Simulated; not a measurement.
# BF (singlet): correlated methods under varied settings at distance B1–F2 = 1.019 Å

What do other methods and options give for BF (singlet) at this geometry, and how long do they take?

Computed with an electronic-structure code, Gaussian basis. Level: the settings change from run to run.

32 further runs of the same task are left out: 12 for a known fault of the program, 18 that didn't finish, 2 set aside as unsound or not needed. Runs told in other sessions of the task aren't counted.

**1. What is computed**

The geometry derives from a PBE0/def2-TZVP stationary point (not a proven minimum). One bond is set to the value named and the two fragments are kept rigid.

2 atoms, charge 0, spin multiplicity 1.

Atoms are counted from 1 here; the program's logs count them from 0.

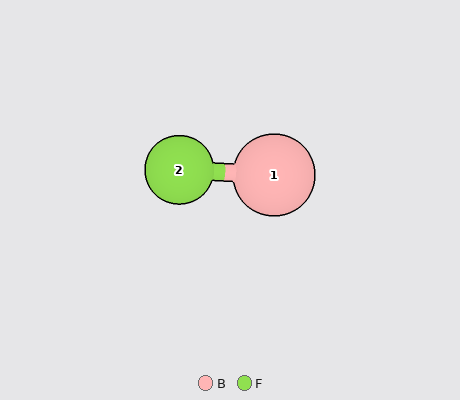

The structure; boron pink, fluorine green; atoms are numbered from 1 in the order of the file.

**2. MP2 on UHF/def2-SVP**

Input file in.yaml:

```yaml
crystal:
  periodic: [false, false, false]
  atoms:
    - {symbol: B, position_ang: [0.000000, 0.000000, 0.000000]}
    - {symbol: F, position_ang: [0.000000, 0.000000, 1.019000]}
basis:
  gaussian: {orbitals: def2-SVP}
magnetization: {spin_polarized: true, initial_magnetization: 0}
correlation: {method: mp2, electrons: all}
```

Started as:

```bash
$ dft run in.yaml --threads 1 --pin off --events-out ev --progress --plain --max-ram 2393MiB
```

Log:

```text
Functional definition: HF
  name "HF"
  cite "Fock, Z. Phys. 61, 126 (1930) doi:10.1007/BF01340294"
  parent pbe
  exchange = exact_x
  correlation = 0
272 factors; integrals over basis functions are off by at most 1.3e-3 eV
mean field evaluation 1: about -3370.9238 eV, gradient 1.3e1 eV
mean field evaluation 2: about -3370.9292 eV, gradient 1.3e1 eV
mean field evaluation 4: about -3371.5021 eV, gradient 7.9e-1 eV
mean field evaluation 8: about -3371.5059 eV, gradient 3.9e-4 eV
mean field -3371.50586847 eV, -123.9005553774 hartree, gradient 4.1e-6 eV, S^2 0.000000; 0 other end points of the search recorded, 0 dependent functions left out
reference -3371.50586847 eV, -123.9005553774 hartree; 7, 7 occupied and 21, 21 virtual orbitals, 272 factors
second order -6.55395818 eV of doubles, -0.00000000 eV of singles
Total energy: -3378.05982665 eV, -124.1414088982 hartree
```

Run time: 0.12 s. Hardware: 1 thread of Arm Neoverse V1, shared host.

From the report: ⟨S²⟩ of the determinant 0.000 (pure singlet: 0.00).

**3. MP2 on RHF/cc-pVTZ-DK**

Input file in.yaml:

```yaml
crystal:
  periodic: [false, false, false]
  atoms:
    - {symbol: B, position_ang: [0.000000, 0.000000, 0.000000]}
    - {symbol: F, position_ang: [0.000000, 0.000000, 1.019000]}
basis:
  gaussian: {orbitals: cc-pVTZ-DK}
magnetization: {spin_polarized: false}
correlation: {method: mp2, electrons: outside_noble_gas}
```

The command is unchanged.

Log:

```text
Functional definition: HF
  name "HF"
  cite "Fock, Z. Phys. 61, 126 (1930) doi:10.1007/BF01340294"
  parent pbe
  exchange = exact_x
  correlation = 0
376 factors; integrals over basis functions are off by at most 7.6e-4 eV
mean field evaluation 1: about -3377.6684 eV, gradient 2.2e1 eV
mean field evaluation 2: about -3377.6710 eV, gradient 2.2e1 eV
mean field evaluation 4: about -3378.3229 eV, gradient 1.4e0 eV
mean field evaluation 8: about -3378.3281 eV, gradient 1.3e-3 eV
mean field -3378.32812324 eV, -124.1512686161 hartree, gradient 3.0e-6 eV, S^2 0.000000; 0 other end points of the search recorded, 0 dependent functions left out
2 core orbitals not correlated: weight in the atoms' cores, before any rotation towards them, 1.000 or more for the frozen orbitals, at most 0.000 for the correlated occupied ones
reference -3378.32812324 eV, -124.1512686161 hartree; 5, 5 occupied and 53, 53 virtual orbitals, 376 factors
second order -8.49631570 eV of doubles, -0.00000000 eV of singles
Total energy: -3386.82443894 eV, -124.4635024592 hartree
Relativity: scalar
```

Wall time 0.24 s (1 thread of Arm Neoverse V1, shared host).

**4. CASCI(4,5)/6-31G**

Input file in.yaml:

```yaml
crystal:
  periodic: [false, false, false]
  atoms:
    - {symbol: B, position_ang: [0.000000, 0.000000, 0.000000]}
    - {symbol: F, position_ang: [0.000000, 0.000000, 1.019000]}
basis:
  gaussian: {orbitals: 6-31G}
hamiltonian: {pseudopotentials: {relativity: none}}
correlation: {active_space: {window: {electrons: 4, orbitals: 5}, fixed_orbitals: true}}
```

The command is unchanged.

Log:

```text
Functional definition: HF
  name "HF"
  cite "Fock, Z. Phys. 61, 126 (1930) doi:10.1007/BF01340294"
  parent pbe
  exchange = exact_x
  correlation = 0
202 factors; integrals over basis functions are off by at most 9.0e-5 eV
mean field evaluation 1: about -3371.5758 eV, gradient 1.7e1 eV
mean field evaluation 2: about -3371.5820 eV, gradient 1.7e1 eV
mean field evaluation 4: about -3372.0797 eV, gradient 8.4e-1 eV
mean field evaluation 8: about -3372.0816 eV, gradient 7.2e-4 eV
mean field -3372.08158106 eV, -123.9217124249 hartree, gradient 2.1e-6 eV, S^2 0.000000; 0 other end points of the search recorded, 0 dependent functions left out
reference -3372.08158106 eV, -123.9217124249 hartree; 7, 7 occupied and 11, 11 virtual orbitals, 202 factors
state -3372.60869463 eV, -123.9410834914 hartree
WARN: the results are in doubt because the space or a class takes a part of the degenerate orbitals at -23.0697 eV
Total energy: -3372.60869463 eV, -123.9410834914 hartree
In doubt: the space or a class takes a part of the degenerate orbitals at -23.0697 eV
```

It took 0.09 s on 1 thread of Arm Neoverse V1, shared host.

From the report: 28 determinants; active occupations 2.00, 1.95, 0.03, 0.03, 0.00. Mind the lines of doubt at the end of the log.

**5. CCSD(T) on UHF/STO-3G**

Input file in.yaml:

```yaml
crystal:
  periodic: [false, false, false]
  atoms:
    - {symbol: B, position_ang: [0.000000, 0.000000, 0.000000]}
    - {symbol: F, position_ang: [0.000000, 0.000000, 1.019000]}
basis:
  gaussian: {orbitals: STO-3G}
magnetization: {spin_polarized: true, initial_magnetization: 0}
correlation: {method: ccsd_t, electrons: outside_noble_gas, diis_vectors: 12}
output: {forces: true}
```

Launched as before.

Log, cut to the lines that bear on the results:

```text
Functional definition: HF
  name "HF"
  cite "Fock, Z. Phys. 61, 126 (1930) doi:10.1007/BF01340294"
  parent pbe
[...]
139 factors; integrals over basis functions are off by at most 2.3e-5 eV
[...]
mean field -3326.54976424 eV, -122.2484490195 hartree, gradient 4.7e-7 eV, S^2 0.000000; 0 other end points of the search recorded, 0 dependent functions left out
2 core orbitals not correlated: weight in the atoms' cores, before any rotation towards them, 1.000 or more for the frozen orbitals, at most 0.000 for the correlated occupied ones
reference -3326.54976424 eV, -122.2484490195 hartree; 5, 5 occupied and 3, 3 virtual orbitals, 139 factors
second order -1.51424182 eV of doubles, -0.00000000 eV of singles
cycle   1  -1.65997025 eV  change   -1.5e-1 eV  update   6.4e-2
[...]
cycle   9  -1.84849893 eV  change   -7.2e-8 eV  update   2.3e-7
perturbative correction -0.10317959 eV, -0.0037917798 hartree
[...]
Total energy: -3328.50144275 eV, -122.3201718819 hartree
Atom 0 at     0.000000     0.000000     0.000000 Å, force    -0.000000     0.000000   -35.386291 eV/Å
Atom 1 at     0.000000     0.000000     1.019000 Å, force     0.000000    -0.000000    35.386291 eV/Å
Dipole moment:     0.000000     0.000000     0.415401 e Å
```

It took 0.21 s on 1 thread of Arm Neoverse V1, shared host.

From the report: ⟨S²⟩ of the determinant 0.000 (pure singlet: 0.00); correlation -1.9517 eV; T1 0.013; largest double amplitude 0.11.

**6. CCSD(T) on UHF/6-31G**

Input file in.yaml:

```yaml
crystal:
  periodic: [false, false, false]
  atoms:
    - {symbol: B, position_ang: [0.000000, 0.000000, 0.000000]}
    - {symbol: F, position_ang: [0.000000, 0.000000, 1.019000]}
basis:
  gaussian: {orbitals: 6-31G}
magnetization: {spin_polarized: true, initial_magnetization: 0}
correlation: {method: ccsd_t, electrons: all}
scf: {lower_state_search: light}
output: {forces: true}
```

The command is unchanged.

Log, cut to the lines that bear on the results:

```text
Functional definition: HF
  name "HF"
  cite "Fock, Z. Phys. 61, 126 (1930) doi:10.1007/BF01340294"
  parent pbe
[...]
202 factors; integrals over basis functions are off by at most 9.0e-5 eV
[...]
mean field -3372.08158106 eV, -123.9217124249 hartree, gradient 7.7e-6 eV, S^2 0.000000; 2 other end points of the search recorded, 0 dependent functions left out
reference -3372.08158106 eV, -123.9217124249 hartree; 7, 7 occupied and 11, 11 virtual orbitals, 202 factors
second order -4.31877839 eV of doubles, -0.00000000 eV of singles
cycle   1  -4.34169156 eV  change   -2.3e-2 eV  update   6.9e-2
[...]
cycle   9  -4.57800648 eV  change   -1.4e-6 eV  update   5.7e-7
perturbative correction -0.09263950 eV, -0.0034044388 hartree
[...]
Total energy: -3376.75222704 eV, -124.0933554987 hartree
Atom 0 at     0.000000     0.000000     0.000000 Å, force     0.000000     0.000000   -36.797662 eV/Å
Atom 1 at     0.000000     0.000000     1.019000 Å, force     0.000000    -0.000000    36.797662 eV/Å
Dipole moment:    -0.000000    -0.000000     0.329933 e Å
```

It took 0.54 s on 1 thread of Arm Neoverse V1, shared host.

From the report: ⟨S²⟩ of the determinant 0.000 (pure singlet: 0.00); correlation -4.6706 eV; T1 0.011; largest double amplitude 0.11.

**7. CCSD on RHF/6-31G**

Input file in.yaml:

```yaml
crystal:
  periodic: [false, false, false]
  atoms:
    - {symbol: B, position_ang: [0.000000, 0.000000, 0.000000]}
    - {symbol: F, position_ang: [0.000000, 0.000000, 1.019000]}
basis:
  gaussian: {orbitals: 6-31G}
magnetization: {spin_polarized: false}
correlation: {method: ccsd, electrons: outside_noble_gas}
accuracy: high
```

Same command.

Log, cut to the lines that bear on the results:

```text
Functional definition: HF
  name "HF"
  cite "Fock, Z. Phys. 61, 126 (1930) doi:10.1007/BF01340294"
  parent pbe
[...]
351 factors; integrals over basis functions are off by at most 3.6e-9 eV
[...]
mean field -3372.08167619 eV, -123.9217159209 hartree, gradient 1.1e-8 eV, S^2 0.000000; 0 other end points of the search recorded, 0 dependent functions left out
2 core orbitals not correlated: weight in the atoms' cores, before any rotation towards them, 1.000 or more for the frozen orbitals, at most 0.000 for the correlated occupied ones
reference -3372.08167619 eV, -123.9217159209 hartree; 5, 5 occupied and 11, 11 virtual orbitals, 351 factors
second order -4.25278433 eV of doubles, -0.00000000 eV of singles
cycle   1  -4.28220052 eV  change   -2.9e-2 eV  update   6.9e-2
[...]
cycle  18  -4.51960451 eV  change  -8.2e-10 eV  update  2.1e-10
Total energy: -3376.60128070 eV, -124.0878083230 hartree
```

Wall time 0.24 s (1 thread of Arm Neoverse V1, shared host).

From the report: correlation -4.5196 eV; T1 0.013; largest double amplitude 0.11.

**8. CISD/cc-pVDZ**

Input file in.yaml:

```yaml
crystal:
  periodic: [false, false, false]
  atoms:
    - {symbol: B, position_ang: [0.000000, 0.000000, 0.000000]}
    - {symbol: F, position_ang: [0.000000, 0.000000, 1.019000]}
basis:
  gaussian: {orbitals: cc-pVDZ}
correlation: {active_space: {ras: {orbitals: [5, 0, 21], electrons: 10, max_holes: 2, max_particles: 2}, fixed_orbitals: true}}
```

Launched as before.

Log:

```text
Functional definition: HF
  name "HF"
  cite "Fock, Z. Phys. 61, 126 (1930) doi:10.1007/BF01340294"
  parent pbe
  exchange = exact_x
  correlation = 0
261 factors; integrals over basis functions are off by at most 5.6e-4 eV
mean field evaluation 1: about -3373.6018 eV, gradient 1.8e1 eV
mean field evaluation 2: about -3373.6049 eV, gradient 1.8e1 eV
mean field evaluation 4: about -3374.1610 eV, gradient 1.0e0 eV
mean field evaluation 8: about -3374.1642 eV, gradient 1.3e-4 eV
mean field -3374.16417214 eV, -123.9982462356 hartree, gradient 1.7e-6 eV, S^2 0.000000; 0 other end points of the search recorded, 0 dependent functions left out
reference -3374.16417214 eV, -123.9982462356 hartree; 7, 7 occupied and 21, 21 virtual orbitals, 261 factors
state -3380.70993638 eV, -124.2387986346 hartree
Total energy: -3380.70993638 eV, -124.2387986346 hartree
```

Wall time 0.78 s (1 thread of Arm Neoverse V1, shared host).

From the report: 4,140 determinants.

**9. BCCD on UHF/6-31G**

Input file in.yaml:

```yaml
crystal:
  periodic: [false, false, false]
  atoms:
    - {symbol: B, position_ang: [0.000000, 0.000000, 0.000000]}
    - {symbol: F, position_ang: [0.000000, 0.000000, 1.019000]}
basis:
  gaussian: {orbitals: 6-31G, fitting: {mean_field: def2-universal-jkfit}}
magnetization: {spin_polarized: true, initial_magnetization: 0}
correlation: {method: bccd, electrons: outside_noble_gas}
```

The command is unchanged.

Log, cut to the lines that bear on the results:

```text
Functional definition: HF
  name "HF"
  cite "Fock, Z. Phys. 61, 126 (1930) doi:10.1007/BF01340294"
  parent pbe
[...]
152 factors; integrals over basis functions are off by at most 2.7e-3 eV
[...]
mean field -3372.08059743 eV, -123.9216762772 hartree, gradient 8.3e-7 eV, S^2 0.000000; 2 other end points of the search recorded, 0 dependent functions left out
2 core orbitals not correlated: weight in the atoms' cores, before any rotation towards them, 1.000 or more for the frozen orbitals, at most 0.000 for the correlated occupied ones
reference -3372.08059743 eV, -123.9216762772 hartree; 5, 5 occupied and 11, 11 virtual orbitals, 152 factors
second order -4.25274655 eV of doubles, -0.00000000 eV of singles
cycle   1  -4.27192594 eV  change   -1.9e-2 eV  update   6.9e-2
[...]
cycle   8  -4.50487438 eV  change   -5.5e-6 eV  update   3.7e-6
Total energy: -3376.58547181 eV, -124.0872273570 hartree
```

Wall time 0.33 s (1 thread of Arm Neoverse V1, shared host).

From the report: ⟨S²⟩ of the determinant 0.000 (pure singlet: 0.00); correlation -4.5049 eV; largest double amplitude 0.11.

**10. MP2 on RHF/6-31G**

Input file in.yaml:

```yaml
crystal:
  periodic: [false, false, false]
  atoms:
    - {symbol: B, position_ang: [0.000000, 0.000000, 0.000000]}
    - {symbol: F, position_ang: [0.000000, 0.000000, 1.019000]}
basis:
  gaussian: {orbitals: 6-31G}
magnetization: {spin_polarized: false}
correlation: {method: mp2, electrons: valence}
output: {forces: true}
```

The command is unchanged.

Log, cut to the lines that bear on the results:

```text
Functional definition: HF
  name "HF"
  cite "Fock, Z. Phys. 61, 126 (1930) doi:10.1007/BF01340294"
  parent pbe
[...]
202 factors; integrals over basis functions are off by at most 9.0e-5 eV
[...]
mean field -3372.08158106 eV, -123.9217124249 hartree, gradient 2.1e-6 eV, S^2 0.000000; 0 other end points of the search recorded, 0 dependent functions left out
2 core orbitals not correlated: weight in the atoms' cores, before any rotation towards them, 1.000 or more for the frozen orbitals, at most 0.000 for the correlated occupied ones
reference -3372.08158106 eV, -123.9217124249 hartree; 5, 5 occupied and 11, 11 virtual orbitals, 202 factors
second order -4.25271699 eV of doubles, -0.00000000 eV of singles
[...]
Total energy: -3376.33429804 eV, -124.0779968916 hartree
Atom 0 at     0.000000     0.000000     0.000000 Å, force     0.000000    -0.000000   -36.563916 eV/Å
Atom 1 at     0.000000     0.000000     1.019000 Å, force    -0.000000     0.000000    36.563916 eV/Å
Dipole moment:     0.000000    -0.000000     0.363808 e Å
```

Run time: 0.12 s. Hardware: 1 thread of Arm Neoverse V1, shared host.

**11. All runs side by side**

Where basis and cores are those of an earlier FCI/6-31G run (-3376.7064 eV), and the records show the same count of frozen orbitals and kind of state, the miss against it is given; a blank cell means that this couldn't be shown. † marks a result that the program doubts.

```
                level         correlated  functions  energy (eV)  from FCI (meV)    time
  MP2 on UHF/def2-SVP                all         28   -3378.0598                  0.12 s
MP2 on RHF/cc-pVTZ-DK  outside noble gas         60   -3386.8244                  0.24 s
   CASCI(4,5)/6-31G †                            18   -3372.6087                  0.09 s
CCSD(T) on UHF/STO-3G  outside noble gas         10   -3328.5014                  0.21 s
 CCSD(T) on UHF/6-31G                all         18   -3376.7522                  0.54 s
    CCSD on RHF/6-31G  outside noble gas         18   -3376.6013           105.1  0.24 s
         CISD/cc-pVDZ  outside noble gas         28   -3380.7099                  0.78 s
    BCCD on UHF/6-31G  outside noble gas         18   -3376.5855           121.0  0.33 s
     MP2 on RHF/6-31G            valence         18   -3376.3343           372.1  0.12 s
```

**12. Results**

| quantity | value |
| --- | --- |
| runs | 9 |
| quickest | CASCI(4,5)/6-31G †, 0.09 s |
| slowest | CISD/cc-pVDZ, 0.78 s |

In words: Total energies in different bases, with other cores or another treatment of relativity can't be set against each other. CISD/cc-pVDZ took 9 times as long as CASCI(4,5)/6-31G †; the jobs differ in more than the method. Among the correlated runs with a miss given, it spans +105 to +372 meV.
